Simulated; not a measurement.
# MgO (Fm-3m): S_O, q = −1

Wanted: the geometry of S_O at charge −1 in MgO (Fm-3m), and the states that it brings. We take a cell of 54 host atoms with 1 O taken out and 1 S put in.

Program: an electronic-structure code. Level of theory: plane-wave PAW DFT, r2SCAN; relaxation and single points of a defect supercell at fixed charge in a uniform background. Results are calculated unless marked as measured.

### 1. Starting point

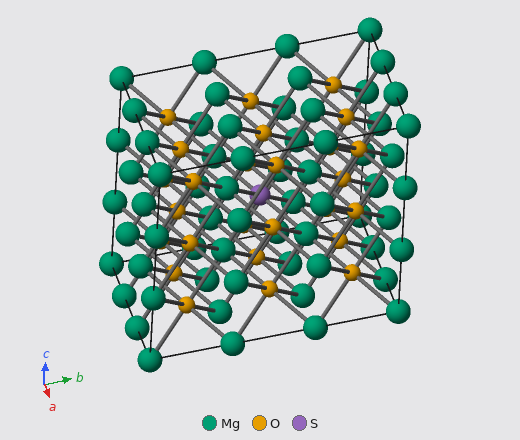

The starting structure, seen slightly off an axis (magnesium teal, oxygen orange, sulfur purple). Bonds to atoms that aren't drawn are left out. Some periodic images of atoms are drawn too.

The cell holds 54 atoms: 27 Mg, 26 O and 1 S. Cell: a = 8.925 Å, b = 8.925 Å, c = 8.925 Å, α = 60.0°, β = 60.0°, γ = 60.0°. It derives from MgO (space group Fm-3m). Nearest the centre at fractional (0.500, 0.500, 0.500): S28 at 0.00 Å, Mg51 at 2.10 Å, Mg47 at 2.10 Å, Mg35 at 2.10 Å, Mg45 at 2.10 Å, Mg29 at 2.10 Å, Mg33 at 2.10 Å, O30 at 2.98 Å. The cell carries charge −1.

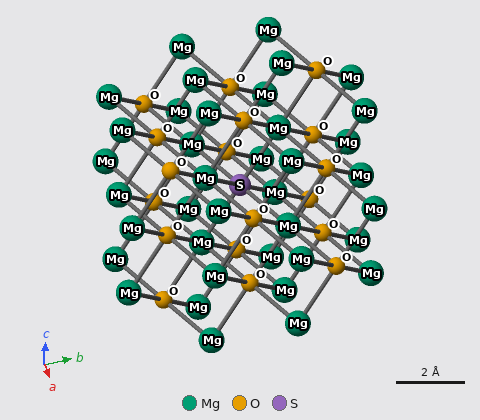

The atoms within 5 Å of the centre.

Screening for the image-charge correction: ε∞ = 3.24, ε0 = 10.37, from a response run on this crystal (DFPT, PBEsol) at that run's own cell.

The cell's shortest repeat is 8.9 Å.

The run is spin-polarised, with the moment locked to 1 μB.

### 2. Relaxation, r2SCAN

Random displacements of about 0.05 Å break the site symmetry at the start, so that the relaxation can reach a distorted minimum if there is one. Forces are taken at one point at (¼, ¼, ¼). The cell holds 1 electron more than the neutral one, with a uniform background that keeps it neutral on the whole. The electron count is odd, so at least one spin is unpaired; this run locks the moment at 1 μB.

qm1_M1.relax/input.yaml

```yaml
crystal:
  lattice:
    - [0.0, 6.31124291, 6.31124291]
    - [6.31124291, 0.0, 6.31124291]
    - [6.31124291, 6.31124291, 0.0]
  atoms:
    - { symbol: Mg, position: [0.0, 0.0, 0.0] }
    - { symbol: O, position: [0.16666667, 0.16666667, 0.16666667] }
    - { symbol: Mg, position: [0.0, 0.0, 0.33333333] }
    - { symbol: O, position: [0.16666667, 0.16666667, 0.5] }
    - { symbol: Mg, position: [0.0, 0.0, 0.66666667] }
    - { symbol: O, position: [0.16666667, 0.16666667, 0.83333333] }
    - { symbol: Mg, position: [0.0, 0.33333333, 0.0] }
    - { symbol: O, position: [0.16666667, 0.5, 0.16666667] }
    - { symbol: Mg, position: [0.0, 0.33333333, 0.33333333] }
    - { symbol: O, position: [0.16666667, 0.5, 0.5] }
    - { symbol: Mg, position: [0.0, 0.33333333, 0.66666667] }
    - { symbol: O, position: [0.16666667, 0.5, 0.83333333] }
    - { symbol: Mg, position: [0.0, 0.66666667, 0.0] }
    - { symbol: O, position: [0.16666667, 0.83333333, 0.16666667] }
    - { symbol: Mg, position: [0.0, 0.66666667, 0.33333333] }
    - { symbol: O, position: [0.16666667, 0.83333333, 0.5] }
    - { symbol: Mg, position: [0.0, 0.66666667, 0.66666667] }
    - { symbol: O, position: [0.16666667, 0.83333333, 0.83333333] }
    - { symbol: Mg, position: [0.33333333, 0.0, 0.0] }
    - { symbol: O, position: [0.5, 0.16666667, 0.16666667] }
    - { symbol: Mg, position: [0.33333333, 0.0, 0.33333333] }
    - { symbol: O, position: [0.5, 0.16666667, 0.5] }
    - { symbol: Mg, position: [0.33333333, 0.0, 0.66666667] }
    - { symbol: O, position: [0.5, 0.16666667, 0.83333333] }
    - { symbol: Mg, position: [0.33333333, 0.33333333, 0.0] }
    - { symbol: O, position: [0.5, 0.5, 0.16666667] }
    - { symbol: Mg, position: [0.33333333, 0.33333333, 0.33333333] }
    - { symbol: S, position: [0.5, 0.5, 0.5] }
    - { symbol: Mg, position: [0.33333333, 0.33333333, 0.66666667] }
    - { symbol: O, position: [0.5, 0.5, 0.83333333] }
    - { symbol: Mg, position: [0.33333333, 0.66666667, 0.0] }
    - { symbol: O, position: [0.5, 0.83333333, 0.16666667] }
    - { symbol: Mg, position: [0.33333333, 0.66666667, 0.33333333] }
    - { symbol: O, position: [0.5, 0.83333333, 0.5] }
    - { symbol: Mg, position: [0.33333333, 0.66666667, 0.66666667] }
    - { symbol: O, position: [0.5, 0.83333333, 0.83333333] }
    - { symbol: Mg, position: [0.66666667, 0.0, 0.0] }
    - { symbol: O, position: [0.83333333, 0.16666667, 0.16666667] }
    - { symbol: Mg, position: [0.66666667, 0.0, 0.33333333] }
    - { symbol: O, position: [0.83333333, 0.16666667, 0.5] }
    - { symbol: Mg, position: [0.66666667, 0.0, 0.66666667] }
    - { symbol: O, position: [0.83333333, 0.16666667, 0.83333333] }
    - { symbol: Mg, position: [0.66666667, 0.33333333, 0.0] }
    - { symbol: O, position: [0.83333333, 0.5, 0.16666667] }
    - { symbol: Mg, position: [0.66666667, 0.33333333, 0.33333333] }
    - { symbol: O, position: [0.83333333, 0.5, 0.5] }
    - { symbol: Mg, position: [0.66666667, 0.33333333, 0.66666667] }
    - { symbol: O, position: [0.83333333, 0.5, 0.83333333] }
    - { symbol: Mg, position: [0.66666667, 0.66666667, 0.0] }
    - { symbol: O, position: [0.83333333, 0.83333333, 0.16666667] }
    - { symbol: Mg, position: [0.66666667, 0.66666667, 0.33333333] }
    - { symbol: O, position: [0.83333333, 0.83333333, 0.5] }
    - { symbol: Mg, position: [0.66666667, 0.66666667, 0.66666667] }
    - { symbol: O, position: [0.83333333, 0.83333333, 0.83333333] }
  host:
    repeats: [3, 3, 3]
    atoms:
      - { symbol: Mg, position: [0.0, 0.0, 0.0] }
      - { symbol: O, position: [0.5, 0.5, 0.5] }
total_charge: -1
basis:
  ecutwfc: 500
  xc_grid: 2
hamiltonian:
  xc: r2scan
  pseudopotentials: { kind: paw, paw: { folder: soft_1 } }
kpoints:
  mp_grid: { grid: [1, 1, 1], shift: [0.25, 0.25, 0.25] }
magnetization:
  spin_polarized: true
  initial_magnetization: 1
  spin_locking: { lock_magnetization: hard }
scf:
  occupations: { method: fixed }
  max_iter: 80
output:
  forces: true
  charged_corrections:
    epsilon: 3.24
    static_epsilon: 10.37
    defect_position: [0.5, 0.5, 0.5]
relax:
  f_tol: 0.02
  max_steps: 80
  random_displacement: { amplitude: 0.05, seed: 5594 }
checkpoint:
  write: "../qm1_M1.relax.run"
  compress: false
  write_wavefunctions: true
  write_every: 100000
```

Run with:

```bash
$ dft run input.yaml --threads 4 --pin off --max-ram 7536MiB --backend cpu --events-out ev --progress --plain --runs-dir out
```

Numbers of over 12 decimals in the logs are rounded to 6 here.

Log:

```text
[... repeated set-up lines and file paths are left out, and long positions are rounded to six places ...]
Warning: This run holds its total moment fixed (magnetization.spin_locking.lock_magnetization: hard) and mixes its density by anderson or broyden (scf.mixing.algorithm, typed or taken by auto). [...]
Engine: dft, aarch64-unknown-linux-gnu
Pseudopotentials: kind: paw
Pseudopotential: Mg, paw, valence charge 10, recommended cutoff 500 eV (meta_gga), soft_1/Mg.paw
Pseudopotential: O, paw, valence charge 6, recommended cutoff 500 eV (meta_gga), soft_1/O.paw
Pseudopotential: S, paw, valence charge 6, recommended cutoff 500 eV (meta_gga), soft_1/S.paw
Functional definition: r2SCAN
  parameter k0 = 0.174
  parameter k1 = 0.065
  parameter a1 = 4.9479
  exchange = r2scan_x(k0 = k0, k1 = k1, a1 = a1)
  correlation = r2scan_c
Crystal: 54 atoms, lattice volume = 502.776 Å³
Basis set: ecut = 500 eV, 12675 PW (Γ), exchange–correlation on 144×144×144 points (8 copies of the dense FFT grid, shifted against one another)
Bands: 271, of which v1, the nominal top of the filled ones, is band 217 counted from 1 (216 counted from 0)
Symmetry: 1 space group operations
k-points: 1
Non-local potential: Mg, projectors of the file, l = 0: 3, l = 1: 2, l = 2: 1
Non-local potential: O, projectors of the file, l = 0: 2, l = 1: 2, l = 2: 1
Non-local potential: S, projectors of the file, l = 0: 2, l = 1: 2, l = 2: 1
PAW form: soft (Blöchl's): semilocal exchange-correlation on the pseudo side does not see the compensation charge
PAW frozen core: Mg, regenerated for the run's functional (the file was generated under x = pbe(κ = 0.804, μ = 0.219515), c = pbe(β = 0.066725))
PAW frozen core: O, regenerated for the run's functional (the file was generated under x = pbe(κ = 0.804, μ = 0.219515), c = pbe(β = 0.066725))
PAW frozen core: S, regenerated for the run's functional (the file was generated under x = pbe(κ = 0.804, μ = 0.219515), c = pbe(β = 0.066725))
PAW one-centre angular grid: Mg, 302 points (default); XC on 224 Gauss nodes
PAW one-centre angular grid: O, 302 points (default); XC on 160 Gauss nodes
PAW one-centre angular grid: S, 302 points (default); XC on 160 Gauss nodes
Initial density: superposition of atomic densities (chi_scale 0.1, normalization cell, long waves kept (reshape's long-wave potential 0.31 eV rms))
Starting moments: Σ|m| = 1 μB on 54 of 54 sites
Initial wavefunctions: pseudopotential atomic-orbital guess
Functional: x = r2scan, c = r2scan; τ floored in thin density (d = 2e-4 eV/Å³)
SCF iter   1: F=—  HF=-67761.270768 eV  |F-HF|=—  |Δ(HF+E_count)|=         —  Δρ=3.88e-2 (↑3.50e-2 ↓3.88e-2)  dr2=1.77e1  dr2_τ=4.70e-1  dr2_m=2.06e-2  M=1.000 μB ∫|m|=1.000 μB  β_m=1.20  ethr=3.10e-3  ⟨swp⟩=6.0  Hψ=1586  notcnv=0  defer=98
preconditioner: auto → Resta (q_TF=auto, 2.661 Å⁻¹)  ε∞=3.1  [insulator: Δε(μ)=0.674 eV  Ē_g=16.871 eV  n_scr=168 (ndim 8)  ℏωp=24.4 eV  f_vac=0.000  ε∞_Penn≈3.1]
spin=Collinear: Resta preconditioning applied to the charge; magnetization (m = ρ↑ − ρ↓) channel mixes plain (no charge-response kernel on spin).
SCF iter   2: F=—  HF=-67766.856235 eV  |F-HF|=—  |Δ(HF+E_count)|=    5.59e0  Δρ=2.61e-2 (↑2.61e-2 ↓2.55e-2)  dr2=9.20e0  dr2_τ=7.83e-2  dr2_m=8.53e-4  M=1.000 μB ∫|m|=1.036 μB  β_m=1.20  ethr=3.10e-3  ⟨swp⟩=3.0  Hψ=756  notcnv=0  defer=102  κ⁻¹=1.0e0(r=1)
SCF iter   3: F=—  HF=-67769.998015 eV  |F-HF|=—  |Δ(HF+E_count)|=    3.14e0  Δρ=8.96e-3 (↑8.38e-3 ↓8.96e-3)  dr2=1.14e0  dr2_τ=2.01e-2  dr2_m=3.61e-3  M=1.000 μB ∫|m|=1.038 μB  β_m=1.20  ethr=2.13e-3  ⟨swp⟩=4.0  Hψ=896  notcnv=0  defer=103  κ⁻¹=9.7e-2(r=2)
SCF iter   4: F=—  HF=-67770.881992 eV  |F-HF|=—  |Δ(HF+E_count)|=   8.84e-1  Δρ=4.26e-3 (↑3.91e-3 ↓4.26e-3)  dr2=1.63e-1  dr2_τ=3.15e-3  dr2_m=1.15e-3  M=1.000 μB ∫|m|=1.033 μB  β_m=1.20  ethr=2.62e-4  ⟨swp⟩=3.5  Hψ=968  notcnv=0  defer=105  κ⁻¹=7.8e-3(r=3)
SCF iter   5: F=—  HF=-67770.931677 eV  |F-HF|=—  |Δ(HF+E_count)|=   4.97e-2  Δρ=1.88e-3 (↑1.88e-3 ↓1.72e-3)  dr2=3.21e-2  dr2_τ=5.91e-4  dr2_m=1.06e-3  M=1.000 μB ∫|m|=1.027 μB  β_m=1.20  ethr=3.75e-5  ⟨swp⟩=2.0  Hψ=879  notcnv=0  defer=105  κ⁻¹=3.4e-3(r=4)
SCF iter   6: F=—  HF=-67770.954091 eV  |F-HF|=—  |Δ(HF+E_count)|=   2.24e-2  Δρ=5.87e-4 (↑5.87e-4 ↓5.33e-4)  dr2=3.36e-3  dr2_τ=7.70e-5  dr2_m=4.63e-5  M=1.000 μB ∫|m|=1.027 μB  β_m=1.20  ethr=7.40e-6  ⟨swp⟩=3.0  Hψ=881  notcnv=0  defer=105  κ⁻¹=4.7e-4(r=5)
SCF iter   7: F=—  HF=-67770.956619 eV  |F-HF|=—  |Δ(HF+E_count)|=   2.53e-3  Δρ=2.51e-4 (↑2.51e-4 ↓2.50e-4)  dr2=4.96e-4  dr2_τ=2.00e-5  dr2_m=9.50e-7  M=1.000 μB ∫|m|=1.027 μB  β_m=1.20  ethr=7.75e-7  ⟨swp⟩=2.0  Hψ=919  notcnv=0  defer=105  κ⁻¹=4.2e-5(r=6)
SCF iter   8: F=—  HF=-67770.957724 eV  |F-HF|=—  |Δ(HF+E_count)|=   1.10e-3  Δρ=1.36e-4 (↑1.36e-4 ↓1.35e-4)  dr2=1.36e-4  dr2_τ=6.91e-6  dr2_m=1.16e-7  M=1.000 μB ∫|m|=1.027 μB  β_m=1.20  ethr=1.15e-7  ⟨swp⟩=2.0  Hψ=875  notcnv=0  defer=105  κ⁻¹=6.9e-6(r=7)
SCF iter   9: F=—  HF=-67770.958001 eV  |F-HF|=—  |Δ(HF+E_count)|=   2.77e-4  Δρ=3.73e-5 (↑3.73e-5 ↓3.50e-5)  dr2=1.41e-5  dr2_τ=3.46e-7  dr2_m=8.47e-8  M=1.000 μB ∫|m|=1.027 μB  β_m=1.20  ethr=3.14e-8  ⟨swp⟩=2.0  Hψ=875  notcnv=0  defer=105  κ⁻¹=7.5e-7(r=8)
SCF iter  10: F=-67770.958014 eV  HF=-67770.958012 eV  |F-HF|=1.45e-6  |Δ(HF+E_count)|=   1.13e-5  Δρ=2.04e-5 (↑2.00e-5 ↓2.04e-5)  dr2=4.14e-6  dr2_τ=6.16e-8  dr2_m=1.46e-8  M=1.000 μB ∫|m|=1.027 μB  ethr=2.31e-9  ⟨swp⟩=3.5  Hψ=1309  notcnv=0
SCF 1 converged in 10 iterations: F = -67770.958014 eV  dr2 = 4.14e-6
  greatest PAW one-centre occupation: 1.000 electrons in one spin orbital (limit 2), on the Mg atom at site 32 (counted from 0), in its partial waves of l = 0
relax step   1: F+E_penalty+E_count = -67770.95801371 eV  Δ(F+E_penalty+E_count) = +0.000e0 eV  max|allowed force component| = 5.860e0 eV/Å  Δτ_max = 0.0000 Å  (10 SCF iters, dr2 threshold 1.00e-5 eV, accepted)
[... the SCF cycles and remarks between the steps are left out from here to the last step ...]
relax step   2: F+E_penalty+E_count = -67773.13121609 eV  Δ(F+E_penalty+E_count) = -2.173e0 eV  max|allowed force component| = 1.173e0 eV/Å  Δτ_max = 0.1487 Å  (7 SCF iters, dr2 threshold 1.00e-4 eV, accepted)
relax step   3: F+E_penalty+E_count = -67773.54779259 eV  Δ(F+E_penalty+E_count) = -4.166e-1 eV  max|allowed force component| = 1.513e-1 eV/Å  Δτ_max = 0.0707 Å  (7 SCF iters, dr2 threshold 8.60e-5 eV, accepted)
relax step   4: F+E_penalty+E_count = -67773.56109727 eV  Δ(F+E_penalty+E_count) = -1.330e-2 eV  max|allowed force component| = 2.499e-2 eV/Å  Δτ_max = 0.0128 Å  (7 SCF iters, dr2 threshold 1.43e-6 eV, accepted)
SCF iter   1: F=—  HF=-67773.560662 eV  |F-HF|=—  |Δ(HF+E_count)|=         —  Δρ=3.50e-5 (↑3.32e-5 ↓3.50e-5)  dr2=1.62e-5  dr2_τ=8.14e-5  dr2_m=6.86e-8  M=1.000 μB ∫|m|=1.027 μB  β_m=1.20  ethr=3.24e-8  ⟨swp⟩=4.0  Hψ=1127  notcnv=0  defer=105
SCF iter   2: F=—  HF=-67773.561229 eV  |F-HF|=—  |Δ(HF+E_count)|=   5.67e-4  Δρ=2.41e-5 (↑2.41e-5 ↓2.39e-5)  dr2=7.75e-6  dr2_τ=1.61e-7  dr2_m=1.25e-9  M=1.000 μB ∫|m|=1.027 μB  β_m=1.20  ethr=3.74e-9  ⟨swp⟩=2.0  Hψ=905  notcnv=0  defer=94  κ⁻¹=1.0e0(r=1)
SCF iter   3: F=—  HF=-67773.561229 eV  |F-HF|=—  |Δ(HF+E_count)|=   5.49e-7  Δρ=1.27e-5 (↑1.24e-5 ↓1.27e-5)  dr2=1.96e-6  dr2_τ=4.45e-8  dr2_m=1.66e-9  M=1.000 μB ∫|m|=1.027 μB  β_m=1.20  ethr=1.79e-9  ⟨swp⟩=2.0  Hψ=707  notcnv=0  defer=94  κ⁻¹=2.4e-2(r=2)
SCF iter   4: F=—  HF=-67773.561230 eV  |F-HF|=—  |Δ(HF+E_count)|=   6.42e-7  Δρ=2.59e-6 (↑2.55e-6 ↓2.59e-6)  dr2=7.74e-8  dr2_τ=1.21e-9  dr2_m=5.56e-10  M=1.000 μB ∫|m|=1.027 μB  β_m=1.20  ethr=2.31e-11  ⟨swp⟩=3.0  Hψ=2026  notcnv=0  κ⁻¹=3.9e-4(r=3)
SCF iter   5: F=-67773.561230 eV  HF=-67773.561230 eV  |F-HF|=4.99e-9  |Δ(HF+E_count)|=   3.54e-8  Δρ=1.40e-6 (↑1.40e-6 ↓1.26e-6)  dr2=2.37e-8  dr2_τ=2.67e-10  dr2_m=3.32e-10  M=1.000 μB ∫|m|=1.027 μB  ethr=1.79e-11  ⟨swp⟩=3.0  Hψ=1414  notcnv=0
SCF 5 converged in 5 iterations: F = -67773.561230 eV  dr2 = 2.37e-8
relax step   5: F+E_penalty+E_count = -67773.56122973 eV  Δ(F+E_penalty+E_count) = -1.325e-4 eV  max|allowed force component| = 1.816e-3 eV/Å  Δτ_max = 0.0010 Å  (5 SCF iters, accepted)
NSCF: frozen V_eff on 1 k-points
the band table was solved once a step of the walk had ended and its energy, with any forces and stress, was formed, with the checks that follow a solve (2273 applications of the Hamiltonian). They found nothing against the state; [...]
iter 1 solved again at ethr=5.46e-12 eV; its pass at ethr=3.10e-3 eV (dr2=2.36e-8 eV) is discarded
SCF iter   1: F=—  HF=-67773.561230 eV  |F-HF|=—  |Δ(HF+E_count)|=         —  Δρ=1.40e-6 (↑1.40e-6 ↓1.26e-6)  dr2=2.37e-8  dr2_τ=2.67e-10  dr2_m=3.32e-10  M=1.000 μB ∫|m|=1.027 μB  β_m=1.20  ethr=5.46e-12  ⟨swp⟩=1.0  Hψ=1506  notcnv=0
SCF iter   2: F=-67773.561230 eV  HF=-67773.561230 eV  |F-HF|=3.00e-9  |Δ(HF+E_count)|=   4.37e-9  Δρ=9.86e-7 (↑9.50e-7 ↓9.86e-7)  dr2=1.33e-8  dr2_τ=1.46e-10  dr2_m=1.45e-11  M=1.000 μB ∫|m|=1.027 μB  ethr=5.46e-12  ⟨swp⟩=2.0  Hψ=983  notcnv=0
SCF 6 converged in 2 iterations: F = -67773.561230 eV  dr2 = 1.33e-8
NSCF: frozen V_eff on 1 k-points
the band table was solved once a step of the walk had ended and its energy, with any forces and stress, was formed, with the checks that follow a solve (1590 applications of the Hamiltonian). They found nothing against the state; [...]
SCF converged after 2 iterations
Stability not checked: this state was not tested for a lower state beside it, because the mixer in use, unlike msr1, does not test its closes by its own steps (another_mixer; see scf.mixing.algorithm and scf.lower_state_search)
Magnetization: 1.0000 μB (217.0000 up, 216.0000 down)
Absolute magnetization: 1.0268 μB (∫|ρ↑−ρ↓|, with the PAW one-centre terms)
Spin contamination: 0.0002 ħ² per cell (⟨S²⟩ above its minimum at these occupations)
Per-site moments (μB) at R_I (Å): [(0.00543308, 0.854495), (0.011029, 0.866640), (0.00570716, 0.853248), [... 51 left out ...]
Free energy (F): -67773.561230 eV
Harris-Foulkes:  -67773.561230 eV  (|F-HF|=3.00e-9)
Internal energy: -67773.561230 eV  (E = F + TS)
E sigma→0 (E₀):  -67773.561230 eV
Fermi energy:    14.106507 (↑ 14.106507, ↓ 8.442195) eV
--- Per-component energies (eV) ---
  E_band       = -8320.873186
  E_kinetic    = 6581.362024
  E_local      = -45643.821863  (includes V_loc(G=0)·N_el)
  E_nonlocal   = 6648.520421
  E_hartree    = 15222.320322
  E_xc         = -2697.418283
  E_vxc        = -3852.864369  (∫ρ·V_xc dr)
  E_paw        = -13118.865469  (= ΣΔE_a)
  E_vpaw       = -2742.210442  (= ΣTr[D̂ρ^β])
  E_aug_tail   = 0.007076  (compensation charges beyond the density's cutoff)
  E_vtau       = 243.493714  (kinetic-family band-sum trace: ∫τ·v_τ [+ j·A + Jᵃ·Aᵃ] dr)
  E_ewald      = -34764.017605
  E_core_change = -1.647854  (= ΣΔE_core)
  E_smearing   = -0.000000  (= −TS)
  E_closure    = 0.000000  (closes the sum)
  E_deformation_potential = -18.602385  (in the stress; not in F)
  Σ components = -67773.561230   (vs F -67773.561230, Δ=0.00e0)
--- Forces (eV/Å), atoms counted from 1 ---
  atom   1  Mg    -0.00008033     0.00026894    -0.00047654
  atom   2  O      0.00034135     0.00078931    -0.00072590
  [... 9 atoms left out ...]
  atom  12  O     -0.00013284     0.00129065    -0.00066888
  [... 15 atoms left out ...]
  atom  28  S      0.00016290     0.00083919    -0.00207597
  atom  29  Mg    -0.00079649     0.00065456    -0.00020627
  atom  30  O     -0.00023761     0.00200557    -0.00122998
  [... 1 atom left out ...]
  atom  32  O     -0.00036894     0.00026722    -0.00107333
  atom  33  Mg    -0.00017011     0.00208091    -0.00017550
  [... 1 atom left out ...]
  atom  35  Mg    -0.00037027     0.00078599    -0.00031005
  [... 9 atoms left out ...]
  atom  45  Mg     0.00056296     0.00157708     0.00059042
  [... 1 atom left out ...]
  atom  47  Mg    -0.00003833     0.00031948     0.00072914
  [... 3 atoms left out ...]
  atom  51  Mg    -0.00037082     0.00221098    -0.00093835
  [... 3 atoms left out ...]
  max |Σ_I F_I| component: 4.13e-2 eV/Å
--- Charged-cell corrections in eV (Makov–Payne, q = -1.000 e, ε = 10.370) ---
  F (periodic)     = -67773.561230  (uncorrected; the corrections below are reported, never added to it)
  E_corr1          = +0.252188  (monopole, q²α_M/2εL)
  F Makov-Payne    = -67773.309042  (F + E_corr1; no measured alignment; for a localised charge, not one spread in a band: unchecked)
  no potential alignment in this run, which stands beside a crystal: run the host's input off dft write-host-input, and read the two finished runs by dft place-levels (neither reads a slab, a wire or a sheet, whose cell leaves a vacuum)
--- Band table (eV) ---
  k-point 0 ↑: bands = ["-67.0384", "-67.0374", "-67.0372", "-67.0371", [... 263 left out ...] "21.3991", "21.3993", "21.5486", "21.6135"]
  k-point 0 ↓: bands = ["-67.0348", "-67.0338", "-67.0336", "-67.0335", [... 263 left out ...] "21.4821", "21.4823", "21.6294", "21.6918"]
--- Relaxed structure (5 steps of the walk, 5 accepted, 0 SCFs on fresh bases) ---
  F+E_penalty+E_count = -67773.56122973 eV   max|allowed force component| = 1.816e-3 eV/Å
  atoms:
    - { symbol: Mg, position: [0.000184, -0.000983, 0.000842] }
    - { symbol: O, position: [0.166646, 0.165465, 0.167291] }
    [... 9 atoms left out ...]
    - { symbol: O, position: [0.162481, 0.499034, 0.838521] }
    [... 15 atoms left out ...]
    - { symbol: S, position: [0.500189, 0.499069, 0.500788] }
    - { symbol: Mg, position: [0.320456, 0.319350, 0.680547] }
    - { symbol: O, position: [0.500187, 0.499074, 0.838458] }
    [... 1 atom left out ...]
    - { symbol: O, position: [0.500185, 0.836740, 0.163127] }
    - { symbol: Mg, position: [0.320445, 0.678787, 0.321093] }
    [... 1 atom left out ...]
    - { symbol: Mg, position: [0.320432, 0.678767, 0.680535] }
    [... 9 atoms left out ...]
    - { symbol: Mg, position: [0.679897, 0.319324, 0.321091] }
    [... 1 atom left out ...]
    - { symbol: Mg, position: [0.679880, 0.319304, 0.680538] }
    [... 3 atoms left out ...]
    - { symbol: Mg, position: [0.679886, 0.678792, 0.321056] }
    [... 3 atoms left out ...]
```

It took 2.4 min on 4 threads of Arm Neoverse V1, shared host; peak memory 2.4 GiB; 9.2 min of CPU time.

[end of part 1 of 2]

[Logs are printed without paths, hosts, clocks, repeated set-up lines and the standing remarks that a program may print on its own settings, such as how far it seeks lower states.]

[Hosts, paths, dates, database ids (printed as entryN), source tags and the programs' standing remarks are cut or masked in the printed files.]

[A defect's name tells the site on which it was built; relaxed atoms can leave that site.]

[For some hosts the program warned that the k-mesh of the response run may be too coarse for force constants and the static dielectric constant; such warnings are not shown here.]
